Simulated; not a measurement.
# TiC (Fm-3m): stress along the axis against strain, fitted and tested on a withheld row

The database entry behind the starting cell differs from later determinations by our own check (0.1 to 0.3 % short, probably kX units), so it need not match the best structure at ambient conditions.

System: TiC (Fm-3m), 1 C and 1 Ti in the cell. From the study “TiC (Fm-3m): modes against uniaxial strain along [001]”.

Method: DFT PBEsol, scalar-relativistic, plane waves, PAW; PAW set soft_1. Settings shared by all rows: cutoff 420 eV, 16×16×16 k-mesh. The PAW files were made for PBE; the program adapts parts of them to the functional of the run, but their partial waves stay those of PBE, an approximation that was not tested in this session. Only the zone centre was solved, so an instability at another wavevector cannot show here.

Stress is positive in compression; energies are extrapolated to zero smearing, and E0 is that at rest; the edges not held and the atoms are relaxed in each cell; all runs use 16×16×16 k points and Methfessel-Paxton smearing of 0.2 eV.

Computed values, one withheld:

```
strain (%)  stress along the axis (GPa)
        -4                        25.29
        -3                        17.93
        -2                        11.29
        -1                         5.34
         0                         0.00
         1                        -4.80
         2                        -9.11
         3                       -12.98
         4                            ?
```

Q: What stress along the axis should the row at strain = 4 % hold? Fit a suitable law to the other rows.

**Law.** Hooke's law makes the stress proportional to the strain at first, and higher-order elasticity bends the line, so a cubic is fitted; stress is positive in compression. In symbols, σ = c0 + c1 x + c2 x² + c3 x³, x in %, with stress along the axis in GPa.

**Fit.** Least squares on 8 rows gives c0 = -0.0055195, c1 = -5.0596, c2 = 0.27529 and c3 = -0.010202.

```
strain (%)  computed      fit  computed − fit
        -4     25.29   25.290           0.000
        -3     17.93   17.926           0.004
        -2     11.29   11.296          -0.006
        -1      5.34    5.340           0.000
         0      0.00   -0.006           0.006
         1     -4.80   -4.800           0.000
         2     -9.11   -9.105          -0.005
         3    -12.98  -12.982           0.002
```

The slope at zero strain gives a Young’s modulus of −100 c1 = 506 GPa along [001].

**Prediction.** At strain = 4 % the law predicts -16.492 GPa. The computed value is -16.42 GPa, 0.072 above the prediction (0.4 % of it). The row lies beyond the fitted rows, so this is an extrapolation. The miss is 19 times the rms residual of the fit, 0.004.

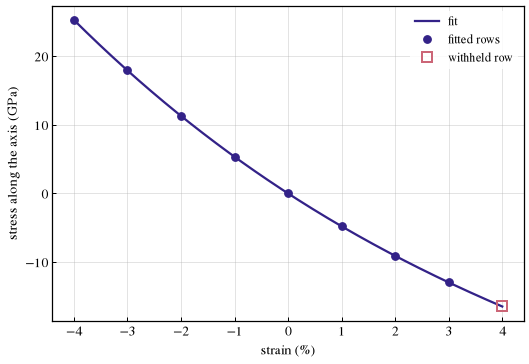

The rows, the fitted law and the withheld row.

Measured cost of this study's runs, whether or not they are used above (PBEsol, TiC, 2 atoms, k-mesh 16×16×16, cutoff 420 eV), all on 4 threads of Intel Xeon at 2.70GHz, shared host:

| run | runs | wall time |
| --- | --- | --- |
| cell relaxation | 10 | 3.5 to 11 s each |
| DFPT phonons | 9 | 8.2 to 24 s each |

[Logs are printed without paths, hosts, clocks, repeated set-up lines and the standing remarks that a program may print on its own settings, such as how far it seeks lower states.]

[Hosts, paths, dates, database ids (printed as entryN), source tags and the programs' standing remarks are cut or masked in the printed files.]
